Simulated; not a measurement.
# TiO2: symmetry broken, then relaxed

Aim: for TiO2, relax the cell, break the symmetry and see whether a relaxation comes back and disturb the structure and relax it again.

Computed with an electronic-structure code (DFT r2SCAN+U, scalar-relativistic, plane waves, PAW, unless a step's input says otherwise).

### Step 1. The system as given

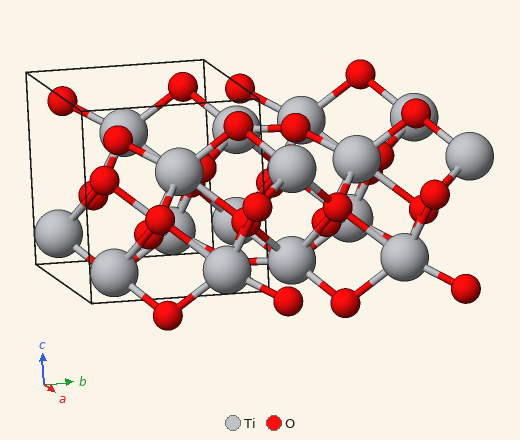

The starting structure, seen slightly off an axis (titanium light grey, oxygen red). 2×2×1 cells are drawn.

Coordinates:

```
Ti O
1.0
     4.81270    0.00000    0.00000
     0.00000    4.87188    0.00000
    -0.86289    0.00000    4.96659
Ti O
4 8
Direct
  0.27744 0.44719 0.71315
  0.72256 0.94719 0.78685
  0.72256 0.55281 0.28685
  0.27744 0.05281 0.21315
  0.44536 0.74237 0.96677
  0.55464 0.24237 0.53323
  0.55464 0.25763 0.03323
  0.44536 0.75763 0.46677
  0.06384 0.32303 0.35156
  0.93616 0.82303 0.14844
  0.93616 0.67697 0.64844
  0.06384 0.17697 0.85156
```

The structure comes from the Materials Project (structure only).

### Step 2. A first look at the start

The input, input.yaml:

```yaml
crystal:
  lattice:
    - [4.8126997814, 0.0, 0.0]
    - [0.0, 4.87188446, 0.0]
    - [-0.8628854487, 0.0, 4.9665942755]
  atoms:
    - { symbol: Ti, position: [0.27743526, 0.44719164, 0.71314827], spin: 1.0 }
    - { symbol: Ti, position: [0.72256474, 0.94719164, 0.78685173], spin: 1.0 }
    - { symbol: Ti, position: [0.72256474, 0.55280836, 0.28685173], spin: 1.0 }
    - { symbol: Ti, position: [0.27743526, 0.05280836, 0.21314827], spin: 1.0 }
    - { symbol: O, position: [0.44536099, 0.74236826, 0.96677186] }
    - { symbol: O, position: [0.55463901, 0.24236826, 0.53322814] }
    - { symbol: O, position: [0.55463901, 0.25763174, 0.03322814] }
    - { symbol: O, position: [0.44536099, 0.75763174, 0.46677186] }
    - { symbol: O, position: [0.06383822, 0.32303448, 0.35155674] }
    - { symbol: O, position: [0.93616178, 0.82303448, 0.14844326] }
    - { symbol: O, position: [0.93616178, 0.67696552, 0.64844326] }
    - { symbol: O, position: [0.06383822, 0.17696552, 0.85155674] }
basis:
  ecutwfc: 500
kpoints:
  mp_grid: { grid: [4, 4, 4] }
hamiltonian:
  xc: r2scan
  hubbard: { sites: [{ species: Ti, l: d, u_eff: 4.0 }] }
scf:
  occupations: { method: gaussian, width: 0.1 }
  lower_state_search: "off"
output:
  forces: true
  stress: true
  eigenvalues: true
  populations: true
magnetization:
  spin_polarized: true
```

Run with:

```
$ dft run input.yaml --threads 2 --pin off --max-ram 5120MiB --backend cpu --events-out ev --progress --plain --runs-dir out
```

Log (excerpt; [...] marks lines left out):

```text
Warning: RAYON_NUM_THREADS=2 ignored (pool sized by the plan → 2); use --threads N
Ti: projections on atomic orbitals take those of the free atom [Ne] 3s2 3p6 3d2 4s2, of charge +0.00 (hamiltonian.pseudopotentials.projection_atoms); the dataset's partial waves leave at most 4.1e-7 of an orbital's norm unspanned inside its sphere
O: projections on atomic orbitals take those of the free atom [He] 2s2 2p4, of charge +0.00 (hamiltonian.pseudopotentials.projection_atoms); the dataset's partial waves leave at most 1.9e-8 of an orbital's norm unspanned inside its sphere
[...]
Pseudopotentials: kind: paw
Pseudopotential: Ti, paw, valence charge 12, recommended cutoff 500 eV (meta_gga), Ti.paw
Pseudopotential: O, paw, valence charge 6, recommended cutoff 500 eV (meta_gga), O.paw
Functional definition: r2SCAN
[...]
Crystal: 12 atoms, lattice volume = 116.451 Å³
[...]
WARN: the starting moments were not kept: the SCF closed with an absolute magnetisation of 1.2e-5 μB, where they sum to 4 μB in size (4 sites). That is at most 0.1 of that sum. Measured as dr2_m measures the in/out step, that magnetisation stands 1.5e-11 eV from none, at or under the [...]
  atom   7  O     -0.05112933    -0.03458354    -0.06705973
  atom   8  O      0.05112933    -0.03458354     0.06705973
[...]
--- Stress (GPa, compression-positive) ---
        2.748413       0.000000      -0.047737
        0.000000       3.259751      -0.000000
       -0.047731      -0.000000       2.280115
  P = ⅓ Tr σ = 2.7628 GPa (27.628 kbar)
--- Band table (eV; the first three rows and the last of 60) ---
[...]
Occupation matrices written to <dir>
--- Löwdin populations: 12 sites ---
  site symbol       q [e]    m [muB]
     0     Ti     10.4285     0.0000
     1     Ti     10.4285     0.0000
     2     Ti     10.4285     0.0000
     3     Ti     10.4285     0.0000
     4      O      6.7747    -0.0000
     5      O      6.7747    -0.0000
     6      O      6.7747    -0.0000
     7      O      6.7747    -0.0000
     8      O      6.7005    -0.0000
     9      O      6.7005    -0.0000
    10      O      6.7005    -0.0000
    11      O      6.7005    -0.0000
  spilling = 0.004012 (of n_electrons = 96.000000)
```

It took 92 s on 2 threads of Intel Xeon Platinum 8259CL at 2.50GHz (Skylake/Cascade Lake), shared host; peak memory 1.1 GiB.

Site by site:

| atom | Löwdin electrons |
| --- | --- |
| Ti1 | 10.43 |
| Ti2 | 10.43 |
| Ti3 | 10.43 |
| Ti4 | 10.43 |
| O5 | 6.77 |
| O6 | 6.77 |
| O7 | 6.77 |
| O8 | 6.77 |
| O9 | 6.70 |
| O10 | 6.70 |
| O11 | 6.70 |
| O12 | 6.70 |

The Löwdin counts miss 0.38 of the 96 electrons, which the atomic orbitals do not span, so they are no charges.

The probe gives pressure 2.8 GPa, largest force 0.35 eV/Å, gap on this mesh 3.16 eV. The gap decides the next run's mesh: 6×6×6 points and a smearing of 0.02 eV.

### Step 3. The relaxation

The input, input.yaml:

```yaml
crystal:
  lattice:
    - [4.8126997814, 0.0, 0.0]
    - [0.0, 4.87188446, 0.0]
    - [-0.8628854487, 0.0, 4.9665942755]
  atoms:
    - { symbol: Ti, position: [0.27743526, 0.44719164, 0.71314827] }
    - { symbol: Ti, position: [0.72256474, 0.94719164, 0.78685173] }
    - { symbol: Ti, position: [0.72256474, 0.55280836, 0.28685173] }
    - { symbol: Ti, position: [0.27743526, 0.05280836, 0.21314827] }
    - { symbol: O, position: [0.44536099, 0.74236826, 0.96677186] }
    - { symbol: O, position: [0.55463901, 0.24236826, 0.53322814] }
    - { symbol: O, position: [0.55463901, 0.25763174, 0.03322814] }
    - { symbol: O, position: [0.44536099, 0.75763174, 0.46677186] }
    - { symbol: O, position: [0.06383822, 0.32303448, 0.35155674] }
    - { symbol: O, position: [0.93616178, 0.82303448, 0.14844326] }
    - { symbol: O, position: [0.93616178, 0.67696552, 0.64844326] }
    - { symbol: O, position: [0.06383822, 0.17696552, 0.85155674] }
basis:
  ecutwfc: 500
kpoints:
  mp_grid: { grid: [6, 6, 6] }
hamiltonian:
  xc: r2scan
  hubbard: { sites: [{ species: Ti, l: d, u_eff: 4.0 }] }
scf:
  occupations: { method: gaussian, width: 0.02 }
output:
  forces: true
  stress: true
  eigenvalues: true
  write_density: true
  write_potential: true
  elf: true
  volumetric_format: npy
relax:
  adjacent_minimum: "off"
  f_tol: 0.005
  max_steps: 80
  cell: { stress_tol: 0.05 }
```

Run with:

```
$ dft run input.yaml --threads 2 --pin off --max-ram 5120MiB --backend cpu --events-out ev --progress --plain --runs-dir out
```

Log:

```text
Warning: RAYON_NUM_THREADS=2 ignored (pool sized by the plan → 2); use --threads N
Ti: projections on atomic orbitals take those of the free atom [Ne] 3s2 3p6 3d2 4s2, of charge +0.00 (hamiltonian.pseudopotentials.projection_atoms); the dataset's partial waves leave at most 4.1e-7 of an orbital's norm unspanned inside its sphere
O: projections on atomic orbitals take those of the free atom [He] 2s2 2p4, of charge +0.00 (hamiltonian.pseudopotentials.projection_atoms); the dataset's partial waves leave at most 1.9e-8 of an orbital's norm unspanned inside its sphere
Engine: dft, x86_64-unknown-linux-gnu
[... 4 set-up lines as earlier in the session ...]
  parameter k0 = 0.174
  parameter k1 = 0.065
  parameter a1 = 4.9479
  exchange = r2scan_x(k0 = k0, k1 = k1, a1 = a1)
  correlation = r2scan_c
Crystal: 12 atoms, lattice volume = 116.451 Å³
Basis set: ecut = 500 eV, 2955 PW (Γ), exchange–correlation on 144×144×160 points (64 copies of the dense FFT grid, shifted against one another)
Bands: 60, of which v1, the nominal top of the filled ones, is band 48 counted from 1 (47 counted from 0)
Symmetry: 4 space group operations
Space group: P21/c (ITA 14), of the structure as read, at distance tolerance 4.9e-5 Å
k-points: 80 of 216
Non-local potential: Ti, projectors of the file, l = 0: 3, l = 1: 2, l = 2: 3, l = 3: 1
Non-local potential: O, projectors of the file, l = 0: 2, l = 1: 2, l = 2: 1
PAW form: soft (Blöchl's): semilocal exchange-correlation on the pseudo side does not see the compensation charge
PAW frozen core: Ti, regenerated for the run's functional (the file was generated under x = pbe(κ = 0.804, μ = 0.2195149727645171), c = pbe(β = 0.06672455060314922))
PAW frozen core: O, regenerated for the run's functional (the file was generated under x = pbe(κ = 0.804, μ = 0.2195149727645171), c = pbe(β = 0.06672455060314922))
PAW one-centre angular grid: Ti, 590 points (default); XC on 160 Gauss nodes
PAW one-centre angular grid: O, 302 points (default); XC on 160 Gauss nodes
Initial density: superposition of atomic densities (chi_scale 0.1, normalization cell, long waves of neutral atoms under a Hubbard term (reshape's long-wave potential 0.02 eV rms, cloud 2.26 Å wide))
Initial wavefunctions: pseudopotential atomic-orbital guess
Functional: x = r2scan, c = r2scan; τ floored in thin density (d = 2e-4 eV/Å³)
SCF iter   1: F=—  HF=-14572.786188 eV  |F-HF|=—  |Δ(HF+E_count)|=         —  Δρ=1.11e-1  dr2=1.53e1  dr2_τ=2.19e0  ethr=3.10e-3  ⟨swp⟩=5.4  Hψ=17997  notcnv=0
preconditioner: auto → Resta (q_TF=auto, 2.642 Å⁻¹)  ε∞=6.3  [insulator: Δε(μ)=4.250 eV  Ē_g=11.963 eV  σ=0.020 eV  W_gap=1.00  n_scr=30 (ndim 8)  ℏωp=27.5 eV  f_vac=0.000  D(μ)=0.00/eV (n_scr^D=0)  ε∞_Penn≈6.3]
SCF iter   2: F=—  HF=-14571.329943 eV  |F-HF|=—  |Δ(HF+E_count)|=    1.46e0  Δρ=5.22e-2  dr2=1.60e0  dr2_τ=7.79e-1  ethr=3.10e-3  ⟨swp⟩=3.0  Hψ=9995  notcnv=0  defer=474
SCF iter   3: F=—  HF=-14571.567068 eV  |F-HF|=—  |Δ(HF+E_count)|=   2.37e-1  Δρ=2.67e-2  dr2=5.67e-1  dr2_τ=3.79e-2  ethr=1.67e-3  ⟨swp⟩=2.8  Hψ=6853  notcnv=0  defer=474
SCF iter   4: F=—  HF=-14571.710748 eV  |F-HF|=—  |Δ(HF+E_count)|=   1.44e-1  Δρ=8.60e-3  dr2=7.43e-2  dr2_τ=6.24e-3  ethr=5.91e-4  ⟨swp⟩=3.2  Hψ=7315  notcnv=0  defer=473
SCF iter   5: F=—  HF=-14571.712286 eV  |F-HF|=—  |Δ(HF+E_count)|=   1.54e-3  Δρ=2.42e-3  dr2=8.19e-3  dr2_τ=5.81e-4  ethr=7.74e-5  ⟨swp⟩=3.2  Hψ=7117  notcnv=0  defer=475
SCF iter   6: F=—  HF=-14571.711883 eV  |F-HF|=—  |Δ(HF+E_count)|=   4.03e-4  Δρ=1.19e-3  dr2=1.58e-3  dr2_τ=1.84e-4  ethr=8.53e-6  ⟨swp⟩=2.5  Hψ=7728  notcnv=0  defer=459
SCF iter   7: F=—  HF=-14571.711755 eV  |F-HF|=—  |Δ(HF+E_count)|=   1.28e-4  Δρ=4.87e-4  dr2=2.81e-4  dr2_τ=1.43e-5  ethr=1.65e-6  ⟨swp⟩=2.0  Hψ=6514  notcnv=0  defer=459
SCF iter   8: F=—  HF=-14571.711721 eV  |F-HF|=—  |Δ(HF+E_count)|=   3.39e-5  Δρ=7.22e-5  dr2=7.99e-6  dr2_τ=6.55e-7  ethr=2.93e-7  ⟨swp⟩=2.0  Hψ=6462  notcnv=0  defer=455
SCF iter   9: F=—  HF=-14571.711722 eV  |F-HF|=—  |Δ(HF+E_count)|=   1.28e-6  Δρ=1.78e-5  dr2=4.27e-7  dr2_τ=1.42e-8  ethr=8.32e-9  ⟨swp⟩=2.0  Hψ=6538  notcnv=0  defer=455
SCF iter  10: F=-14571.711722 eV  HF=-14571.711722 eV  |F-HF|=1.16e-8  |Δ(HF+E_count)|=   1.62e-8  Δρ=3.91e-6  dr2=2.10e-8  dr2_τ=1.69e-9  ethr=1.04e-10  ⟨swp⟩=15.9  Hψ=34690  notcnv=0
SCF 1 converged in 10 iterations: F = -14571.711722 eV  dr2 = 2.10e-8
relax step   1: F+E_penalty+E_count = -14571.71172207 eV  Δ(F+E_penalty+E_count) = +0.000e0 eV  max|allowed force component| = 2.383e-1 eV/Å  Δτ_max = 0.0000 Å  P = +2.762 GPa  Ω = 116.451 Å³  (10 SCF iters, dr2 threshold 1.00e-7 eV, accepted)
[... from here on, the SCF cycles and remarks between the steps are left out ...]
relax step   2: F+E_penalty+E_count = -14571.73434167 eV  Δ(F+E_penalty+E_count) = -2.262e-2 eV  max|allowed force component| = 1.541e-1 eV/Å  Δτ_max = 0.0149 Å  P = +0.751 GPa  Ω = 117.589 Å³  energy of the carried Pulay correction = -8.687e-4 eV  (6 SCF iters, dr2 threshold 1.20e-6 eV, accepted)
relax step   3: F+E_penalty+E_count = -14571.73968517 eV  Δ(F+E_penalty+E_count) = -5.344e-3 eV  max|allowed force component| = 1.209e-1 eV/Å  Δτ_max = 0.0040 Å  P = -0.140 GPa  Ω = 117.959 Å³  energy of the carried Pulay correction = -1.150e-3 eV  (5 SCF iters, dr2 threshold 1.20e-6 eV, accepted)
relax step   4: F+E_penalty+E_count = -14571.74275660 eV  Δ(F+E_penalty+E_count) = -3.071e-3 eV  max|allowed force component| = 7.377e-2 eV/Å  Δτ_max = 0.0200 Å  P = +0.504 GPa  Ω = 117.485 Å³  energy of the carried Pulay correction = -7.897e-4 eV  (7 SCF iters, dr2 threshold 9.13e-7 eV, accepted)
relax step   5: F+E_penalty+E_count = -14571.74555753 eV  Δ(F+E_penalty+E_count) = -2.801e-3 eV  max|allowed force component| = 1.924e-2 eV/Å  Δτ_max = 0.0064 Å  P = -0.147 GPa  Ω = 117.818 Å³  energy of the carried Pulay correction = -1.043e-3 eV  (5 SCF iters, dr2 threshold 1.20e-6 eV, accepted)
relax step   6: F+E_penalty+E_count = -14571.74612880 eV  Δ(F+E_penalty+E_count) = -5.713e-4 eV  max|allowed force component| = 1.674e-2 eV/Å  Δτ_max = 0.0138 Å  P = +0.014 GPa  Ω = 117.646 Å³  energy of the carried Pulay correction = -9.123e-4 eV  (6 SCF iters, dr2 threshold 2.22e-7 eV, accepted)
relax step   7: F+E_penalty+E_count = -14571.74628655 eV  Δ(F+E_penalty+E_count) = -1.578e-4 eV  max|allowed force component| = 2.449e-3 eV/Å  Δτ_max = 0.0041 Å  P = +0.004 GPa  Ω = 117.674 Å³  energy of the carried Pulay correction = -9.335e-4 eV  (6 SCF iters, dr2 threshold 2.94e-8 eV, accepted)
relax step   8: F+E_penalty+E_count = -14571.74718927 eV  Δ(F+E_penalty+E_count) = -9.027e-4 eV  max|allowed force component| = 2.547e-3 eV/Å  Δτ_max = 0.0000 Å  P = -0.002 GPa  Ω = 117.674 Å³  stress off target by 1.07e-2 GPa  SCF on the basis re-selected at this cell (its energy is not comparable with the rows above)  (5 SCF iters)
basis re-selected at this cell: Δ(F+E_penalty+E_count) = -9.027e-4 eV, ΔP = -0.007 GPa vs the last step (what re-selecting the basis moved, of the pressure what is left beyond the Pulay correction that the steps carried, after the strain that the cell walked since its last selection, with what the two solves' SCF thresholds leave and, on support functions, any second-order correction that the steps lacked; it is no measure of the basis error at this ecutwfc). This SCF's stress stands 1.07e-2 GPa from its target on what of the cell is left free (relax.cell.stress_tol is 5.00e-2 GPa) and its largest allowed force component is 2.55e-3 eV/Å (relax.f_tol is 5.00e-3 eV/Å): within both
SCF converged after 5 iterations
Free energy (F): -14571.747189 eV
Harris-Foulkes:  -14571.747189 eV  (|F-HF|=1.00e-10)
Internal energy: -14571.747189 eV  (E = F + TS)
E sigma→0 (E₀):  -14571.747189 eV
Fermi energy:    11.687635 eV
--- Per-component energies (eV) ---
  E_band       = -777.317514
  E_kinetic    = 2504.541707
  E_local      = -5714.446501  (includes V_loc(G=0)·N_el)
  E_nonlocal   = 379.792396
  E_hartree    = 2167.116856
  E_xc         = -968.863481
  E_vxc        = -1389.703514  (∫ρ·V_xc dr)
  E_hubbard    = 12.601825  (on-site DFT+U / exact-exchange correction)
  E_vhub       = 9.026349  (the Hubbard potential's part of the band-sum identity)
  E_paw        = -5491.968315  (= ΣΔE_a)
  E_vpaw       = -991.332949  (= ΣTr[D̂ρ^β])
  E_aug_tail   = 0.008848  (compensation charges beyond the density's cutoff)
  E_vtau       = 90.562529  (kinetic-family band-sum trace: ∫τ·v_τ [+ j·A + Jᵃ·Aᵃ] dr)
  E_ewald      = -7459.261168
  E_core_change = -1.269356  (= ΣΔE_core)
  E_smearing   = -0.000000  (= −TS)
  E_closure    = 0.000000  (closes the sum)
  Σ components = -14571.747189   (vs F -14571.747189, Δ=0.00e0)
--- Forces (eV/Å), atoms counted from 1 ---
  atom   1  Ti    -0.00254743    -0.00090918    -0.00026357
  atom   2  Ti     0.00254743    -0.00090918     0.00026357
  atom   3  Ti     0.00254743     0.00090918     0.00026357
  atom   4  Ti    -0.00254743     0.00090918    -0.00026357
  atom   5  O     -0.00111240    -0.00070072    -0.00054720
  atom   6  O      0.00111240    -0.00070072     0.00054720
  atom   7  O      0.00111240     0.00070072     0.00054720
  atom   8  O     -0.00111240     0.00070072    -0.00054720
  atom   9  O      0.00102086    -0.00097797     0.00031476
  atom  10  O     -0.00102086    -0.00097797    -0.00031476
  atom  11  O     -0.00102086     0.00097797    -0.00031476
  atom  12  O      0.00102086     0.00097797     0.00031476
  max |Σ_I F_I| component: 8.67e-19 eV/Å
--- Stress (GPa, compression-positive) ---
       -0.009534       0.000000      -0.003893
        0.000000       0.000727       0.000000
       -0.003893       0.000000       0.002286
  P = ⅓ Tr σ = -0.0022 GPa (-0.022 kbar)
--- Band table (eV; the first three rows and the last of 80) ---
  k-point 0: bands = ["-49.9250", "-49.8917", "-49.8900", "-49.8874", "-25.2009", "-25.1753", "-25.1499", "-25.0822", "-25.0319", "-24.9969", "-24.9916", "-24.9678", "-24.9525", "-24.9519", "-24.9092", "-24.8822", "-9.5489", "-7.8833", "-7.7790", "-7.5336", "-7.4798", "-7.4507", "-7.3854", "-7.1044", "4.3536", "4.4736", "4.9065", "5.0866", "5.0882", "5.3272", "5.8621", "6.4101", "6.4745", "6.7105", "6.8592", "6.9802", "7.6046", "7.9936", "8.0139", "8.1257", "8.2542", "8.8203", "8.9238", "9.0096", "9.5046", "9.6262", "10.0290", "10.1370", "13.3815", "13.4727", "13.7977", "13.8603", "14.0473", "14.0723", "14.1389", "14.3194", "14.5106", "14.6648", "14.9146", "14.9851"]
[... 3 lines left out ...]
Occupation matrices written to <dir>
--- Relaxed structure (7 steps of the walk, 7 accepted, 1 SCFs on fresh bases) ---
  F+E_penalty+E_count = -14571.74718927 eV   max|allowed force component| = 2.547e-3 eV/Å   (the final SCF, on the basis selected at the relaxed cell)
  cell:  # Å, volume = 117.6740 Å³
    - [4.8405432038018406, -7.929946844057103e-19, 0.007142661130392687]
    - [-8.027466194234412e-19, 4.887882890445383, -2.5337723267440243e-18]
    - [-0.8605065311756331, -2.4408503227380683e-18, 4.97227005952156]
  atoms:
    - { symbol: Ti, position: [0.27566102092591394, 0.45192274096485496, 0.7088640994798086] }
    - { symbol: Ti, position: [0.7243389790740864, 0.951922740964855, 0.7911359005201919] }
    - { symbol: Ti, position: [0.7243389790740864, 0.548077259035145, 0.2911359005201918] }
    - { symbol: Ti, position: [0.2756610209259139, 0.048077259035144884, 0.2088640994798083] }
    - { symbol: O, position: [0.4466500982310061, 0.7428273135569765, 0.9696629834515959] }
    - { symbol: O, position: [0.5533499017689941, 0.24282731355697665, 0.5303370165484045] }
    - { symbol: O, position: [0.5533499017689941, 0.2571726864430233, 0.030337016548404455] }
    - { symbol: O, position: [0.446650098231006, 0.7571726864430234, 0.46966298345159563] }
    - { symbol: O, position: [0.0659989248913324, 0.32491258739157464, 0.35170668050145465] }
    - { symbol: O, position: [0.9340010751086677, 0.8249125873915744, 0.14829331949854546] }
    - { symbol: O, position: [0.9340010751086676, 0.6750874126084254, 0.6482933194985455] }
    - { symbol: O, position: [0.06599892489133241, 0.1750874126084254, 0.8517066805014548] }
```

Wall time 7.6 min (2 threads of Intel Xeon Platinum 8259CL at 2.50GHz (Skylake/Cascade Lake), shared host); peak memory 1.6 GiB.

Step by step:

| step | energy from step 1 (eV/cell) | largest force component (eV/Å) | pressure (GPa) | volume (Å³) |
| --- | --- | --- | --- | --- |
| 1 | 0.0000 | 0.2383 | 2.76 | 116.45 |
| 2 | -0.0226 | 0.1541 | 0.75 | 117.59 |
| 3 | -0.0280 | 0.1209 | -0.14 | 117.96 |
| 4 | -0.0310 | 0.0738 | 0.50 | 117.48 |
| 5 | -0.0338 | 0.0192 | -0.15 | 117.82 |
| 6 | -0.0344 | 0.0167 | 0.01 | 117.65 |
| 7 | -0.0346 | 0.0024 | 0.00 | 117.67 |
| 8 | -0.0355 | 0.0025 | 0.00 | 117.67 |

Step 1 is the start. Step 8 repeats the geometry before it on a plane-wave basis chosen anew for that cell, so its energy need not be comparable with the rows above.

|  | before | after | change |
| --- | --- | --- | --- |
| a (Å) | 4.813 | 4.841 | +0.6 % |
| b (Å) | 4.872 | 4.888 | +0.3 % |
| c (Å) | 5.041 | 5.046 | +0.1 % |
| β (°) | 99.86 | 99.73 | -0.1 % |
| volume (Å³/atom) | 9.70 | 9.81 | +1.0 % |
| shortest distance (Å) | 1.877 | 1.905 | +1.5 % |
| space group (0.01 Å) | P2_1/c | P2_1/c | same |

Forces and stress were held to the start's 4 operations: a distortion of lower symmetry was not tested.

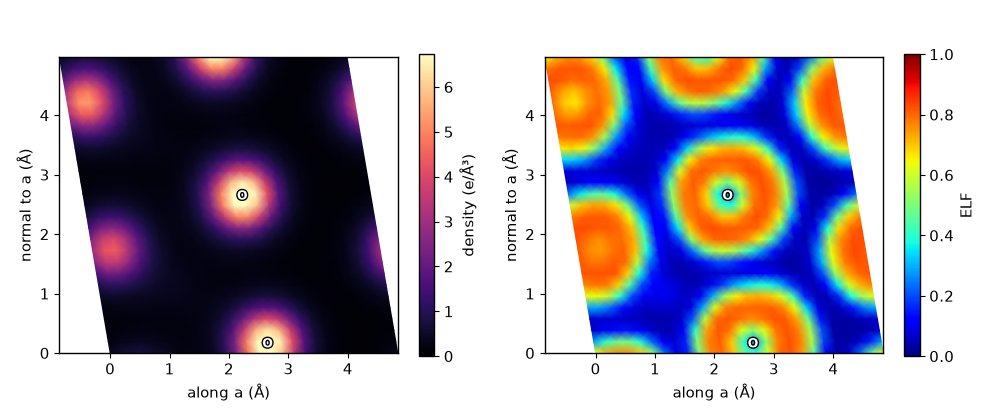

Density (left) and ELF (right) in a lattice plane of the grid's cell (edges 4.84 and 5.05 Å, at 0.243 of the third edge), which holds O. Only atoms in the plane are labelled; the density scale stops at 6.73 e/Å³. Both are smooth fields of the valence electrons: close to the nuclei they are not physical.

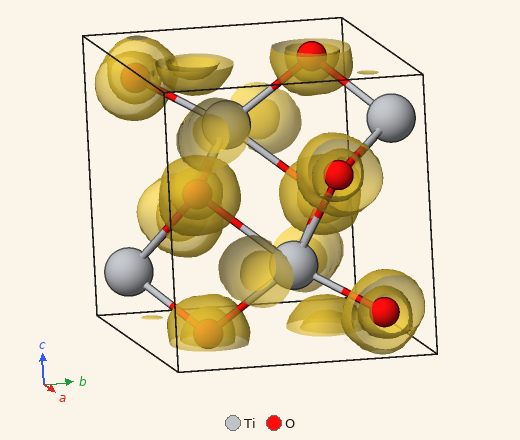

Surface of ELF = 0.79, drawn in one cell.

Outside the cores ELF peaks at 0.85 in the shell around O, 0.6 Å from O.

(Part 1 of 3 ends here.)
